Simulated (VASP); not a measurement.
## Efg calculation of Fe (part 1 of 2)

The run: efg calculation of Fe (P-1, 1 atom in the cell). Method and program: Kohn-Sham DFT of a periodic cell, PBEsol with D4, VASP PAW PBE potentials, recommended, spin-polarised (VASP 6.6.1).

The structure derives from an entry of the Crystallography Open Database. It belongs to a series of runs on one base structure; here: cell sheared at random, sigma 0.01, atoms nudged by 0.01 A.

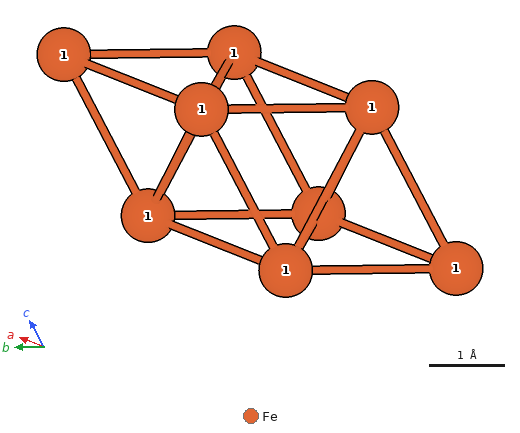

**Figure 1.** The input geometry (ball-and-stick view of the reduced cell, seen at an oblique angle; atoms are numbered from 1 in the order of the input). Near neighbours in the crystal (not all of them lie inside the picture): Fe has 12 Fe at 2.46 to 2.53 Å.

Summary

- outcome: converged
- space group (tolerance 0.01 Å): P-1 (2)
- electrons treated: 8
- free energy: −8.9982 eV
- dispersion energy: −0.2081 eV
- Fermi energy of the self-consistent step: 5.890 eV
- gap on the k-point mesh: none (metallic)
- net moment of the cell: 1.25 μB
- pressure: −20.91 GPa
- largest force (length of the vector): under 0.001 eV/Å
- hardware: 1 thread of Intel Xeon @ 2.90GHz (Ice Lake), 64 GiB of memory available, shared host
- wall time: 6.4 min
- peak memory: 0.35 GiB

Remarks

The cell is under a tension of 21 GPa at this level, so it is not at its equilibrium volume.

INCAR
```
SYSTEM = Fe
ALGO     = Normal         ! electronic algorithm
EDIFF    = 1E-8           ! SCF threshold, eV
ENCUT    = 520            ! plane-wave cutoff, eV
GGA      = PS             ! functional
ISIF     = 2              ! what is computed and relaxed
ISMEAR   = -1             ! smearing method
ISPIN    = 2              ! spin polarisation
IVDW     = 13             ! dispersion correction
LASPH    = .True.         ! aspherical terms in the spheres
LCHARG   = .False.        ! write CHGCAR
LEFG     = .True.       
LMAXMIX  = 4              ! l up to which the mixer works
LORBIT   = 11             ! projections on sites
LREAL    = .False.        ! projectors in reciprocal space
LWAVE    = .False.        ! write WAVECAR
MAGMOM   = 3              ! initial moments
NBANDS   = 14             ! bands
NELM     = 150            ! most SCF steps
PREC     = Accurate       ! precision mode
SIGMA    = 0.1            ! smearing width, eV
```

KPOINTS
```
k-points
0
Gamma
  13 13 13
  0 0 0
```

POSCAR
```
Fe
1.0
    0.0246641800      1.7403151800      1.7688144000
    1.7693914500      0.0075797300      1.7858988500
    1.7912623400      1.7792705300     -0.0142911600
Fe
1
Direct
    0.0000000000      0.0000000000      0.0000000000
```

Launched with:
```bash
cat potpaw_PBE.64/Fe/POTCAR > POTCAR
mpirun -np 1 vasp_std > vasp.out
```

OSZICAR
```
N       E                     dE             d eps       ncg     rms          rms(c)
DAV:   1     0.211819209972E+02    0.21182E+02   -0.38023E+03 67420   0.703E+02
DAV:   2    -0.898236844386E+01   -0.30164E+02   -0.27830E+02 67580   0.129E+02
DAV:   3    -0.987251727093E+01   -0.89015E+00   -0.87955E+00 73494   0.230E+01
DAV:   4    -0.987535801148E+01   -0.28407E-02   -0.28404E-02 72530   0.117E+00
DAV:   5    -0.987537086561E+01   -0.12854E-04   -0.12854E-04 74462   0.807E-02    0.129E+01
DAV:   6    -0.890395252443E+01    0.97142E+00   -0.11954E+01 78872   0.395E+01    0.380E+00
DAV:   7    -0.880731292970E+01    0.96640E-01   -0.67171E-01 74210   0.914E+00    0.253E+00
DAV:   8    -0.879742867952E+01    0.98843E-02   -0.87377E-03 81928   0.709E-01    0.722E-01
DAV:   9    -0.879074783217E+01    0.66808E-02   -0.83860E-03 88646   0.571E-01    0.270E-01
DAV:  10    -0.878990572833E+01    0.84210E-03   -0.13473E-03 79902   0.275E-01    0.189E-01
DAV:  11    -0.879003555155E+01   -0.12982E-03   -0.47154E-04 79558   0.173E-01    0.116E-01
DAV:  12    -0.879007177189E+01   -0.36220E-04   -0.10752E-04 77962   0.686E-02    0.425E-02
DAV:  13    -0.879008524238E+01   -0.13470E-04   -0.29815E-05 81710   0.385E-02    0.273E-02
DAV:  14    -0.879009001695E+01   -0.47746E-05   -0.16779E-05 80920   0.311E-02    0.101E-02
DAV:  15    -0.879009162616E+01   -0.16092E-05   -0.66425E-06 81060   0.188E-02    0.205E-03
DAV:  16    -0.879009166665E+01   -0.40487E-07   -0.22832E-07 85182   0.335E-03    0.607E-04
DAV:  17    -0.879009165331E+01    0.13339E-07   -0.91366E-09 43386   0.734E-04    0.238E-04
DAV:  18    -0.879009164507E+01    0.82443E-08   -0.25831E-09 33838   0.409E-04
   1 F= -.89982361E+01 E0= -.89692154E+01  d E =-.580414E-01  mag=     1.2481
```

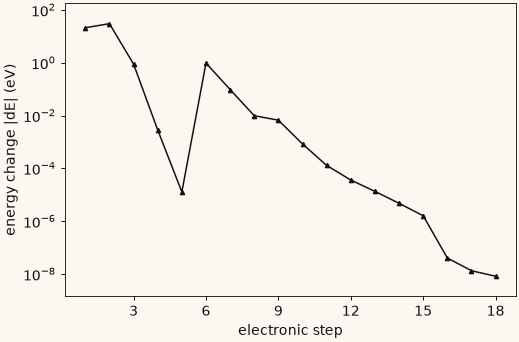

**Figure 2.** Convergence of the self-consistent field: energy change |dE| against the electronic step. It takes 18 electronic steps. The density is held fixed in the first few steps, and dE rises again when its update begins.

Parts of OUTCAR
```
SYSTEM = Fe
   EDIFF = 1E-8
   ENCUT = 520
   GGA = PS
   ISIF = 2
   ISMEAR = -1
   ISPIN = 2
   IVDW = 13
   LASPH = .True.
   LORBIT = 11
   LREAL = .False.
   NELM = 150
   PREC = Accurate

 ion  position               nearest neighbor table
   1  0.000  0.000  0.000-

  LATTYP: Found a triclinic cell.
 ALAT       =     2.5103489830
 B/A-ratio  =     1.0057576488
 C/A-ratio  =     0.9795496392
 COS(alpha) =     0.0067673104
 COS(beta)  =     0.4834408673
 COS(gamma) =     0.5142261977

  Lattice vectors:

 A1 = (   1.7665981600,   0.0389553500,  -1.7831055600)
 A2 = (   1.7912623400,   1.7792705300,  -0.0142911600)
 A3 = (   1.7447272700,  -1.7327354500,   0.0170844500)

Analysis of symmetry for initial positions (statically):
=====================================================================
 Subroutine PRICEL returns:
 Original cell was already a primitive cell.

 Routine SETGRP: Setting up the symmetry group for a
 triclinic supercell.

 Subroutine GETGRP returns: Found  2 space group operations
 (whereof  2 operations were pure point group operations)
 out of a pool of  2 trial point group operations.

The static configuration has the point symmetry S_2 .

Analysis of symmetry for dynamics (positions and initial velocities):
=====================================================================
 Subroutine PRICEL returns:
 Original cell was already a primitive cell.

 Routine SETGRP: Setting up the symmetry group for a
 triclinic supercell.

 Subroutine GETGRP returns: Found  2 space group operations
 (whereof  2 operations were pure point group operations)
 out of a pool of  2 trial point group operations.

The dynamic configuration has the point symmetry S_2 .

Analysis of structural, dynamic, and magnetic symmetry:
=====================================================================
 Subroutine PRICEL returns:
 Original cell was already a primitive cell.

 Routine SETGRP: Setting up the symmetry group for a
 triclinic supercell.

 Subroutine GETGRP returns: Found  2 space group operations
 (whereof  2 operations were pure point group operations)
 out of a pool of  2 trial point group operations.

The overall configuration has the point symmetry S_2 .

 Subroutine INISYM returns: Found  2 space group operations
 (whereof  2 operations are pure point group operations),
 and found     1 'primitive' translations

----------------------------------------------------------------------------------------

                                     Primitive cell

  volume of cell :      11.0775

  direct lattice vectors                    reciprocal lattice vectors
     0.024664180  1.740315180  1.768814400    -0.286860355  0.291066570  0.282973502
     1.769391450  0.007579730  1.785898850     0.286351662 -0.286053098  0.277451336
     1.791262340  1.779270530 -0.014291160     0.279359970  0.278552714 -0.277960029

  length of vectors
     2.481533725  2.514008405  2.524802691     0.497074053  0.490716714  0.482592359

  position of ions in fractional coordinates (direct lattice)
     0.000000000  0.000000000  0.000000000

  ion indices of the primitive-cell ions
   primitive index   ion index
                 1           1

----------------------------------------------------------------------------------------

 KPOINTS: k-points

Automatic generation of k-mesh.
 Grid dimensions read from file:
 generate k-points for:   13   13   13

 Generating k-lattice:

  Cartesian coordinates                     Fractional coordinates (reciprocal lattice)
    -0.022066181  0.022389736  0.021767192     0.076923077  0.000000000 -0.000000000
     0.022027051 -0.022004084  0.021342410     0.000000000  0.076923077  0.000000000
     0.021489228  0.021427132 -0.021381541     0.000000000  0.000000000  0.076923077

  Length of vectors
     0.038236466  0.037747440  0.037122489

  Shift w.r.t. Gamma in fractional coordinates (k-lattice)
     0.000000000  0.000000000  0.000000000

 Subroutine IBZKPT returns following result:
 ===========================================

 Found   1099 irreducible k-points:

 Following reciprocal coordinates:
            Coordinates               Weight
  0.000000  0.000000  0.000000      1.000000
  0.076923  0.000000  0.000000      2.000000
  0.153846 -0.000000  0.000000      2.000000
  0.230769 -0.000000 -0.000000      2.000000
  0.307692 -0.000000  0.000000      2.000000
  0.384615 -0.000000 -0.000000      2.000000
  0.461538 -0.000000  0.000000      2.000000
  0.000000  0.076923  0.000000      2.000000
  0.076923  0.076923  0.000000      2.000000
  0.153846  0.076923  0.000000      2.000000
  0.230769  0.076923 -0.000000      2.000000
  0.307692  0.076923  0.000000      2.000000
  0.384615  0.076923 -0.000000      2.000000
  0.461538  0.076923  0.000000      2.000000
 -0.461538  0.076923  0.000000      2.000000
 -0.384615  0.076923 -0.000000      2.000000
 -0.307692  0.076923  0.000000      2.000000
 -0.230769  0.076923  0.000000      2.000000
 -0.153846  0.076923 -0.000000      2.000000
 -0.076923  0.076923 -0.000000      2.000000
 -0.000000  0.153846  0.000000      2.000000
  0.076923  0.153846  0.000000      2.000000
  0.153846  0.153846 -0.000000      2.000000
  0.230769  0.153846 -0.000000      2.000000
 [... further k-points ...]
   k-points           NKPTS =   1099   k-points in BZ     NKDIM =   1099   number of bands    NBANDS=     14
   number of dos      NEDOS =    301   number of ions     NIONS =      1
   total plane-waves  NPLWV =   7200
   dimension x,y,z NGX =    18 NGY =   20 NGZ =   20
   dimension x,y,z NGXF=    36 NGYF=   40 NGZF=   40
   ions per type =               1
   NGX,Y,Z   is equivalent  to a cutoff of  12.06, 13.23, 13.17 a.u.
   NGXF,Y,Z  is equivalent  to a cutoff of  24.12, 26.45, 26.34 a.u.
 SYSTEM =  Fe
   PREC   = accura    normal or accurate (medium, high low for compatibility)
   ISTART =      0    job   : 0-new  1-cont  2-samecut
   ICHARG =      2    charge: 1-file 2-atom 10-const
   ISPIN  =      2    spin polarized calculation?
   LNONCOLLINEAR =      F non collinear calculations
   LSORBIT =      F    spin-orbit coupling
   LASPH  =      T    aspherical Exc in radial PAW
   ENCUT  =  520.0 eV  38.22 Ry    6.18 a.u.   4.61  4.67  4.69*2*pi/ulx,y,z
   NELM   =    150;   NELMIN=  2; NELMDL= -5     # of ELM steps
   EDIFF  = 0.1E-07   stopping-criterion for ELM
   LREAL  =      F    real-space projection
   EDIFFG = 0.1E-06   stopping-criterion for IOM
   NSW    =      0    number of steps for IOM
   IBRION =     -1    ionic relax: 0-MD 1-quasi-New 2-CG
   NFREE  =      0    steps in history (QN), initial steepest desc. (CG)
   ISIF   =      2    stress and relaxation
   ISYM   =      2    0-nonsym 1-usesym 2-fastsym
   POTIM  = 0.5000    time-step for ionic-motion
   TEBEG  =    0.0;   TEEND  =   0.0 temperature during run
   PSTRESS=    0.0 pullay stress
   NELECT =       8.0000    total number of electrons
   NUPDOWN=      -1.0000    fix difference up-down
   EMIN   =  10.00;   EMAX   =-10.00  energy-range for DOS
   EFERMI =   0.00;   METHOD = LEGACY
   ISMEAR =    -1;   SIGMA  =   0.10  broadening in eV -4-tet -1-fermi 0-gaus
   EFERMI_NEDOS =   21; number of points for ismear=-14 and -15
   IALGO  =     38    algorithm
   IMIX   =      4    mixing-type and parameters
     AMIX     =   0.40;   BMIX     =  1.00
     AMIX_MAG =   1.60;   BMIX_MAG =  1.00
  volume/ion in A,a.u.               =      11.08        74.75
  Fermi-wavevector in a.u.,A,eV,Ry     =   1.468781  2.775594 29.352098  2.157318
  Thomas-Fermi vector in A             =   2.584238
   LORBIT       =     11    0 simple, 1 ext, 2 COOP (PROOUT), +10 PAW based schemes
   GGA     = PS    functional components
   LHFCALC =     F    Hartree Fock is set to
   AEXX    =    0.0000 exact exchange contribution
   IVDW    =    13    specifies the selected vdW correction
   VDW_S6         =  1.00000000  s6, scaling of the dipole-dipole dispersion
   VDW_S8         =  1.71885698  s8, scaling of the dipole-quadrupole dispersion
   VDW_A1         =  0.47901421  a1, scaling of the critical radii
   VDW_A2         =  5.96771589  a2, offset of the critical radii
   VDW_S9         =  1.00000000  s9, scaling of the three-body dispersion
   VDW_RADIUS     = 31.75063494  two-body interaction cutoff (in Angstroms)
```
